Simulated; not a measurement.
**NbSn₄Se₈Cl₅: geometry relaxation (part 1 of 3)**

- system: NbSn₄Se₈Cl₅ (slab, 18 atoms in the cell)
- method: DFT PBE+D3(BJ), scalar-relativistic, plane waves, PAW, no spin polarisation

The structure derives from an entry of the Crystallography Open Database. The input holds or restrains some coordinates. Forces given for the steps count only the free coordinates. It belongs to a series of runs on one base structure; here: 1 NbCl5 a cell, flat, over a bridge Se-Se site.

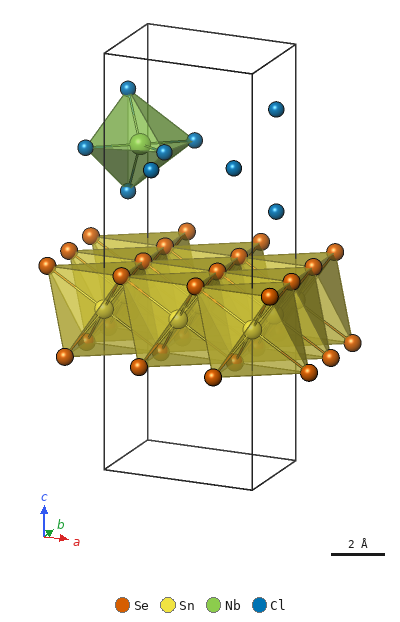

*The structure as given in the input (polyhedral view of the cell of the calculation, with the vacuum cut short, seen slightly off an axis; polyhedra are completed across the faces of the cell). An atom can appear more than once, as a periodic image.*

Key numbers:

- outcome: converged under the restraints of the input
- electrons treated: 232
- free energy: −77814.9089 eV
- work function, top face: 5.74 eV
- work function, bottom face: 5.62 eV
- Fermi energy: −1.157 eV
- gap on the k-point mesh: 0.80 eV
- final volume: 1283.37 Å³
- work function (upper face): 5.74 eV
- largest force (length of the vector) at the end, held atoms and coordinates included: 0.150 eV/Å
- hardware: 4 threads of Intel Xeon @ 2.50GHz (Skylake/Cascade Lake), 192 GiB of memory available, shared host
- wall time: 17 min (CPU time 64 min)
- peak memory: 3.7 GiB

Input:
```yaml
crystal:
  lattice:
    - [7.6780971946, 0.0, 0.0]
    - [-3.8390485973, 6.6494272232, 0.0]
    - [0.0, 0.0, 25.1370039997]
  atoms:
    - { symbol: Se, position: [0.3333333333, 0.1666666667, 0.3182559067] }
    - { symbol: Se, position: [0.3333333333, 0.6666666667, 0.3182559067] }
    - { symbol: Se, position: [0.8333333333, 0.1666666667, 0.3182559067] }
    - { symbol: Se, position: [0.8333333333, 0.6666666667, 0.3182559067] }
    - { symbol: Sn, position: [0.0, 0.0, 0.3816684757] }
    - { symbol: Sn, position: [0.0, 0.5, 0.3816684757] }
    - { symbol: Sn, position: [0.5, 0.0, 0.3816684757] }
    - { symbol: Sn, position: [0.5, 0.5, 0.3816684757] }
    - { symbol: Se, position: [0.1666666667, 0.3333333333, 0.4450810446] }
    - { symbol: Se, position: [0.1666666667, 0.8333333333, 0.4450810446] }
    - { symbol: Se, position: [0.6666666667, 0.3333333333, 0.4450810446] }
    - { symbol: Se, position: [0.6666666667, 0.8333333333, 0.4450810446] }
    - { symbol: Nb, position: [1.01857016, 0.7648922881, 0.600807638] }
    - { symbol: Cl, position: [1.2223957751, 0.6280106239, 0.600807638] }
    - { symbol: Cl, position: [0.9166666667, 0.8333333333, 0.522258102] }
    - { symbol: Cl, position: [0.9166666667, 0.8333333333, 0.679357174] }
    - { symbol: Cl, position: [1.2943104478, 1.0792680824, 0.600807638] }
    - { symbol: Cl, position: [0.7428485005, 0.4505169201, 0.600807638] }
basis:
  ecutwfc: 420
kpoints:
  mp_grid: { grid: [3, 3, 1] }
hamiltonian:
  xc: pbe
  dispersion: d3bj
scf:
  occupations: { method: gaussian, width: 0.05 }
output:
  forces: true
  eigenvalues: true
relax:
  adjacent_minimum: "off"
  f_tol: 0.04
  max_steps: 100
  constraints: [{ sites: [0, 1, 2, 3] }]
efield:
  axis: 3
  dipole_correction: true
  ramp_width: 0.04
```

Launched with:
```bash
dft run input.yaml --threads 4 --pin off --max-ram 10240MiB --backend cpu --events-out ev --progress --plain --runs-dir out
```

What the program printed:
```
Engine: dft, x86_64-unknown-linux-gnu
Pseudopotentials: kind: paw
Pseudopotential: Se, paw, valence charge 16, recommended cutoff 420 eV (normal), Se.paw
Pseudopotential: Sn, paw, valence charge 14, recommended cutoff 420 eV (normal), Sn.paw
Pseudopotential: Nb, paw, valence charge 13, recommended cutoff 420 eV (normal), Nb.paw
Pseudopotential: Cl, paw, valence charge 7, recommended cutoff 420 eV (normal), Cl.paw
Functional definition: PBE
  parameter kappa = 0.804
  parameter beta = 0.06672455060314922
  exchange = pbe_x(kappa = kappa, mu = beta*pi^2/3)
  correlation = pbe_c(beta = beta)
Crystal: 18 atoms, lattice volume = 1283.368 Å³
Basis set: ecut = 420 eV, 24979 PW (Γ), exchange–correlation on 108×108×360 points (8 copies of the dense FFT grid, shifted against one another)
Bands: 140, of which v1, the nominal top of the filled ones, is band 116 counted from 1 (115 counted from 0)
Symmetry: 1 space group operations
Space group: P1 (ITA 1), of the structure as read, at distance tolerance 1.1e-4 Å
k-points: 5 of 9 (time reversal used)
Non-local potential: Se, projectors of the file, l = 0: 2, l = 1: 2, l = 2: 3, l = 3: 1
Non-local potential: Sn, projectors of the file, l = 0: 2, l = 1: 2, l = 2: 2, l = 3: 2
Non-local potential: Nb, projectors of the file, l = 0: 3, l = 1: 2, l = 2: 2, l = 3: 1
Non-local potential: Cl, projectors of the file, l = 0: 2, l = 1: 2, l = 2: 2
PAW form: soft (Blöchl's): semilocal exchange-correlation on the pseudo side does not see the compensation charge
PAW one-centre angular grid: Se, 590 points (default); XC on 64 Gauss nodes
PAW one-centre angular grid: Sn, 590 points (default); XC on 64 Gauss nodes
PAW one-centre angular grid: Nb, 590 points (default); XC on 64 Gauss nodes
PAW one-centre angular grid: Cl, 110 points (default); XC on 64 Gauss nodes
Initial density: superposition of atomic densities (neutral atoms: chi_scale 0, normalization atom), corrected by the library's trained network
Initial wavefunctions: pseudopotential atomic-orbital guess
Functional: x = pbe(κ = 0.804, μ = 0.2195149727645171), c = pbe(β = 0.06672455060314922)
SCF iter   1: F=—  HF=-77813.932805 eV  |F-HF|=—  |Δ(HF+E_count)|=         —  Δρ=1.56e-3  dr2=9.61e-2  ethr=1.77e-3  p=-0.093 e·Å  D=-1.32e-2 V/Å  ΔV_dip=0.33 eV  dr2_dipole=2.64e-2  V_vac-E_F(+/−)=5.87/5.54 eV  ⟨swp⟩=7.0  Hψ=2767  notcnv=0  defer=38
efield: sawtooth ramp at fractional position 0.9788 (placed from the atoms, in the widest stretch of the axis that holds none; the zero of the levels goes with the place), width 0.0400; the density the first Hamiltonian is built on has a dipole p = -0.093 e·Å; the dipole correction subtracts the counter field D = -1.32e-2 V/Å, which shifts the + side's vacuum level by +0.33 eV against the − side's; the planar-averaged density in the ramp window peaks in size at 1.1e-5 e/Å³
preconditioner: auto → Resta (q_TF=auto, 2.052 Å⁻¹)  ε∞=2.2  [insulator: Δε(μ)=0.789 eV  Ē_g=9.491 eV  σ=0.050 eV  W_gap=1.00  n_scr=202 (ndim 8)  ℏωp=10.6 eV  f_vac=0.621  D(μ)=0.00/eV (n_scr^D=0)  ε∞_Penn≈2.2  vacuum switching on, ρ_ref=6.5e-3 e/Å³]
SCF iter   2: F=—  HF=-77813.938360 eV  |F-HF|=—  |Δ(HF+E_count)|=   5.56e-3  Δρ=1.43e-3  dr2=1.51e-1  ethr=4.14e-5  p=0.045 e·Å  D=6.38e-3 V/Å  ΔV_dip=-0.16 eV  dr2_dipole=4.06e-2  V_vac-E_F(+/−)=5.57/5.73 eV  ⟨swp⟩=2.0  Hψ=1210  notcnv=0  defer=80
SCF iter   3: F=—  HF=-77813.922126 eV  |F-HF|=—  |Δ(HF+E_count)|=   1.62e-2  Δρ=6.00e-4  dr2=1.36e-2  ethr=4.14e-5  p=-0.046 e·Å  D=-6.43e-3 V/Å  ΔV_dip=0.16 eV  dr2_dipole=3.42e-3  V_vac-E_F(+/−)=5.76/5.60 eV  ⟨swp⟩=2.0  Hψ=836  notcnv=0  defer=80
SCF iter   4: F=—  HF=-77813.921509 eV  |F-HF|=—  |Δ(HF+E_count)|=   6.17e-4  Δρ=2.45e-4  dr2=1.17e-3  ethr=5.88e-6  p=-0.030 e·Å  D=-4.17e-3 V/Å  ΔV_dip=0.10 eV  dr2_dipole=5.98e-5  V_vac-E_F(+/−)=5.73/5.63 eV  ⟨swp⟩=1.4  Hψ=826  notcnv=0  defer=79
SCF iter   5: F=—  HF=-77813.921718 eV  |F-HF|=—  |Δ(HF+E_count)|=   2.09e-4  Δρ=1.01e-4  dr2=2.85e-4  ethr=5.05e-7  p=-0.027 e·Å  D=-3.74e-3 V/Å  ΔV_dip=0.09 eV  dr2_dipole=2.52e-6  V_vac-E_F(+/−)=5.72/5.63 eV  ⟨swp⟩=2.0  Hψ=1201  notcnv=0  defer=79
SCF iter   6: F=-77813.921735 eV  HF=-77813.921729 eV  |F-HF|=6.51e-6  |Δ(HF+E_count)|=   1.02e-5  Δρ=4.30e-5  dr2=2.04e-5  ethr=1.72e-8  p=-0.026 e·Å  D=-3.67e-3 V/Å  ΔV_dip=0.09 eV  dr2_dipole=2.26e-7  V_vac-E_F(+/−)=5.73/5.63 eV  ⟨swp⟩=16.2  Hψ=3954  notcnv=0
SCF 1 converged in 6 iterations: F = -77813.921735 eV  dr2 = 2.04e-5
  greatest PAW one-centre occupation: 1.000 electrons in one spin orbital (limit 2), on the Se atom at site 9 (counted from 0), in its partial waves of l = 2
relax step   1: F+E_penalty+E_count = -77813.92173512 eV  Δ(F+E_penalty+E_count) = +0.000e0 eV  max|allowed force component| = 1.486e0 eV/Å  Δτ_max = 0.0000 Å  (6 SCF iters, dr2 threshold 4.00e-5 eV, accepted)
Initial density: handed on by an earlier stage of this run
Initial wavefunctions: those handed on with the density
iter 1 solved again at ethr=1.32e-4 eV; its pass at ethr=3.10e-3 eV (dr2=3.05e-1 eV) is discarded
SCF iter   1: F=—  HF=-77814.337708 eV  |F-HF|=—  |Δ(HF+E_count)|=         —  Δρ=4.19e-3  dr2=2.90e-1  ethr=1.32e-4  p=-0.026 e·Å  D=-3.67e-3 V/Å  ΔV_dip=0.09 eV  dr2_dipole=7.51e-5  V_vac-E_F(+/−)=5.81/5.72 eV  ⟨swp⟩=1.6  Hψ=2180  notcnv=0  defer=79
efield: sawtooth ramp at fractional position 0.9788 (handed on by an earlier solve), width 0.0400; the density the first Hamiltonian is built on has a dipole p = -0.026 e·Å; the dipole correction subtracts the counter field D = -3.67e-3 V/Å, which shifts the + side's vacuum level by +0.09 eV against the − side's; the planar-averaged density in the ramp window peaks in size at 3.6e-6 e/Å³
preconditioner: auto → Resta (q_TF=auto, 2.052 Å⁻¹)  ε∞=2.2  [insulator: Δε(μ)=0.660 eV  Ē_g=9.507 eV  σ=0.050 eV  W_gap=1.00  n_scr=202 (ndim 8)  ℏωp=10.6 eV  f_vac=0.618  D(μ)=0.00/eV (n_scr^D=0)  ε∞_Penn≈2.2  vacuum switching on, ρ_ref=6.6e-3 e/Å³]
SCF iter   2: F=—  HF=-77814.297515 eV  |F-HF|=—  |Δ(HF+E_count)|=   4.02e-2  Δρ=2.67e-3  dr2=1.31e-1  ethr=1.25e-4  p=-0.022 e·Å  D=-3.10e-3 V/Å  ΔV_dip=0.08 eV  dr2_dipole=1.13e-3  V_vac-E_F(+/−)=5.74/5.66 eV  ⟨swp⟩=3.0  Hψ=1176  notcnv=0  defer=79
SCF iter   3: F=—  HF=-77814.285420 eV  |F-HF|=—  |Δ(HF+E_count)|=   1.21e-2  Δρ=1.56e-3  dr2=4.57e-2  ethr=5.64e-5  p=-0.000 e·Å  D=-3.74e-5 V/Å  ΔV_dip=0.00 eV  dr2_dipole=7.89e-4  V_vac-E_F(+/−)=5.72/5.72 eV  ⟨swp⟩=2.8  Hψ=1077  notcnv=0  defer=79
SCF iter   4: F=—  HF=-77814.280566 eV  |F-HF|=—  |Δ(HF+E_count)|=   4.85e-3  Δρ=6.22e-4  dr2=6.17e-3  ethr=1.97e-5  p=-0.016 e·Å  D=-2.25e-3 V/Å  ΔV_dip=0.06 eV  dr2_dipole=4.50e-4  V_vac-E_F(+/−)=5.75/5.69 eV  ⟨swp⟩=2.0  Hψ=746  notcnv=0  defer=79
SCF iter   5: F=—  HF=-77814.280307 eV  |F-HF|=—  |Δ(HF+E_count)|=   2.59e-4  Δρ=2.25e-4  dr2=2.18e-3  ethr=2.66e-6  p=0.002 e·Å  D=3.33e-4 V/Å  ΔV_dip=-0.01 eV  dr2_dipole=5.02e-4  V_vac-E_F(+/−)=5.70/5.71 eV  ⟨swp⟩=2.0  Hψ=1031  notcnv=0  defer=79
SCF iter   6: F=—  HF=-77814.280151 eV  |F-HF|=—  |Δ(HF+E_count)|=   1.56e-4  Δρ=8.84e-5  dr2=5.98e-5  ethr=9.38e-7  p=-0.005 e·Å  D=-6.46e-4 V/Å  ΔV_dip=0.02 eV  dr2_dipole=3.45e-6  V_vac-E_F(+/−)=5.72/5.70 eV  ⟨swp⟩=1.6  Hψ=747  notcnv=0  defer=79
SCF iter   7: F=-77814.280198 eV  HF=-77814.280191 eV  |F-HF|=6.47e-6  |Δ(HF+E_count)|=   4.07e-5  Δρ=3.42e-5  dr2=9.91e-6  ethr=2.58e-8  p=-0.006 e·Å  D=-7.95e-4 V/Å  ΔV_dip=0.02 eV  dr2_dipole=2.02e-8  V_vac-E_F(+/−)=5.72/5.70 eV  ⟨swp⟩=14.4  Hψ=3175  notcnv=0
SCF 2 converged in 7 iterations: F = -77814.280198 eV  dr2 = 9.91e-6
relax step   2: F+E_penalty+E_count = -77814.28019773 eV  Δ(F+E_penalty+E_count) = -3.585e-1 eV  max|allowed force component| = 5.060e-1 eV/Å  Δτ_max = 0.1946 Å  (7 SCF iters, dr2 threshold 1.00e-4 eV, accepted)
[... from here on the SCF iterations and repeated set-up lines of each step are left out, up to the last step ...]
SCF 3 converged in 7 iterations: F = -77814.425237 eV  dr2 = 5.94e-6
relax step   3: F+E_penalty+E_count = -77814.42523671 eV  Δ(F+E_penalty+E_count) = -1.450e-1 eV  max|allowed force component| = 2.379e-1 eV/Å  Δτ_max = 0.1923 Å  (7 SCF iters, dr2 threshold 1.60e-5 eV, accepted)
SCF 4 converged in 7 iterations: F = -77814.522877 eV  dr2 = 3.98e-6
relax step   4: F+E_penalty+E_count = -77814.52287697 eV  Δ(F+E_penalty+E_count) = -9.764e-2 eV  max|allowed force component| = 2.063e-1 eV/Å  Δτ_max = 0.1948 Å  (7 SCF iters, dr2 threshold 6.57e-6 eV, accepted)
SCF 5 converged in 8 iterations: F = -77814.584967 eV  dr2 = 5.46e-7
relax step   5: F+E_penalty+E_count = -77814.58496714 eV  Δ(F+E_penalty+E_count) = -6.209e-2 eV  max|allowed force component| = 1.488e-1 eV/Å  Δτ_max = 0.2000 Å  (8 SCF iters, dr2 threshold 9.40e-6 eV, accepted)
SCF 6 converged in 7 iterations: F = -77814.635421 eV  dr2 = 2.33e-6
relax step   6: F+E_penalty+E_count = -77814.63542110 eV  Δ(F+E_penalty+E_count) = -5.045e-2 eV  max|allowed force component| = 1.327e-1 eV/Å  Δτ_max = 0.1973 Å  (7 SCF iters, dr2 threshold 1.15e-5 eV, accepted)
SCF 7 converged in 6 iterations: F = -77814.676802 eV  dr2 = 5.30e-6
relax step   7: F+E_penalty+E_count = -77814.67680231 eV  Δ(F+E_penalty+E_count) = -4.138e-2 eV  max|allowed force component| = 1.139e-1 eV/Å  Δτ_max = 0.2000 Å  (6 SCF iters, dr2 threshold 9.17e-6 eV, accepted)
SCF 8 converged in 7 iterations: F = -77814.710220 eV  dr2 = 2.56e-6
relax step   8: F+E_penalty+E_count = -77814.71021952 eV  Δ(F+E_penalty+E_count) = -3.342e-2 eV  max|allowed force component| = 1.096e-1 eV/Å  Δτ_max = 0.1944 Å  (7 SCF iters, dr2 threshold 9.55e-6 eV, accepted)
SCF 9 converged in 7 iterations: F = -77814.729500 eV  dr2 = 2.98e-6
relax step   9: F+E_penalty+E_count = -77814.72949952 eV  Δ(F+E_penalty+E_count) = -1.928e-2 eV  max|allowed force component| = 1.698e-1 eV/Å  Δτ_max = 0.1992 Å  (7 SCF iters, dr2 threshold 8.85e-6 eV, accepted)
SCF 10 converged in 7 iterations: F = -77814.758094 eV  dr2 = 1.30e-5
relax step  10: F+E_penalty+E_count = -77814.75809400 eV  Δ(F+E_penalty+E_count) = -2.859e-2 eV  max|allowed force component| = 1.138e-1 eV/Å  Δτ_max = 0.2000 Å  (7 SCF iters, dr2 threshold 2.67e-5 eV, accepted)
SCF 11 converged in 8 iterations: F = -77814.778174 eV  dr2 = 9.66e-7
relax step  11: F+E_penalty+E_count = -77814.77817408 eV  Δ(F+E_penalty+E_count) = -2.008e-2 eV  max|allowed force component| = 8.160e-2 eV/Å  Δτ_max = 0.1947 Å  (8 SCF iters, dr2 threshold 5.81e-6 eV, accepted)
SCF 12 converged in 10 iterations: F = -77814.793370 eV  dr2 = 1.19e-8
relax step  12: F+E_penalty+E_count = -77814.79337039 eV  Δ(F+E_penalty+E_count) = -1.520e-2 eV  max|allowed force component| = 6.988e-2 eV/Å  Δτ_max = 0.1950 Å  (10 SCF iters, dr2 threshold 2.99e-6 eV, accepted)
SCF 13 converged in 9 iterations: F = -77814.799701 eV  dr2 = 6.83e-8
relax step  13: F+E_penalty+E_count = -77814.79970137 eV  Δ(F+E_penalty+E_count) = -6.331e-3 eV  max|allowed force component| = 1.347e-1 eV/Å  Δτ_max = 0.1951 Å  (9 SCF iters, dr2 threshold 2.51e-6 eV, accepted)
SCF 14 converged in 7 iterations: F = -77814.821716 eV  dr2 = 9.36e-6
relax step  14: F+E_penalty+E_count = -77814.82171597 eV  Δ(F+E_penalty+E_count) = -2.201e-2 eV  max|allowed force component| = 1.404e-1 eV/Å  Δτ_max = 0.1935 Å  (7 SCF iters, dr2 threshold 1.33e-5 eV, accepted)
SCF 15 converged in 7 iterations: F = -77814.831727 eV  dr2 = 1.24e-5
relax step  15: F+E_penalty+E_count = -77814.83172708 eV  Δ(F+E_penalty+E_count) = -1.001e-2 eV  max|allowed force component| = 1.578e-1 eV/Å  Δτ_max = 0.1954 Å  (7 SCF iters, dr2 threshold 1.97e-5 eV, accepted)
SCF 16 converged in 7 iterations: F = -77814.840511 eV  dr2 = 9.44e-6
relax step  16: F+E_penalty+E_count = -77814.84051101 eV  Δ(F+E_penalty+E_count) = -8.784e-3 eV  max|allowed force component| = 1.128e-1 eV/Å  Δτ_max = 0.1943 Å  (7 SCF iters, dr2 threshold 2.49e-5 eV, accepted)
SCF 17 converged in 8 iterations: F = -77814.848620 eV  dr2 = 1.94e-6
relax step  17: F+E_penalty+E_count = -77814.84861983 eV  Δ(F+E_penalty+E_count) = -8.109e-3 eV  max|allowed force component| = 1.174e-1 eV/Å  Δτ_max = 0.1869 Å  (8 SCF iters, dr2 threshold 6.51e-6 eV, accepted)
SCF 18 converged in 8 iterations: F = -77814.858087 eV  dr2 = 7.60e-7
relax step  18: F+E_penalty+E_count = -77814.85808683 eV  Δ(F+E_penalty+E_count) = -9.467e-3 eV  max|allowed force component| = 1.734e-1 eV/Å  Δτ_max = 0.1948 Å  (8 SCF iters, dr2 threshold 7.05e-6 eV, accepted)
SCF 19 converged in 7 iterations: F = -77814.867702 eV  dr2 = 3.57e-6
relax step  19: F+E_penalty+E_count = -77814.86770211 eV  Δ(F+E_penalty+E_count) = -9.615e-3 eV  max|allowed force component| = 1.628e-1 eV/Å  Δτ_max = 0.1969 Å  (7 SCF iters, dr2 threshold 3.01e-5 eV, accepted)
SCF 20 converged in 7 iterations: F = -77814.876102 eV  dr2 = 7.57e-6
relax step  20: F+E_penalty+E_count = -77814.87610210 eV  Δ(F+E_penalty+E_count) = -8.400e-3 eV  max|allowed force component| = 1.582e-1 eV/Å  Δτ_max = 0.1940 Å  (7 SCF iters, dr2 threshold 2.34e-5 eV, accepted)
SCF 21 converged in 7 iterations: F = -77814.894199 eV  dr2 = 7.00e-6
relax step  21: F+E_penalty+E_count = -77814.89419938 eV  Δ(F+E_penalty+E_count) = -1.810e-2 eV  max|allowed force component| = 2.912e-2 eV/Å  Δτ_max = 0.2000 Å  (7 SCF iters, dr2 threshold 2.20e-5 eV, accepted)
SCF 22 converged in 5 iterations: F = -77814.894205 eV  dr2 = 8.71e-9
```
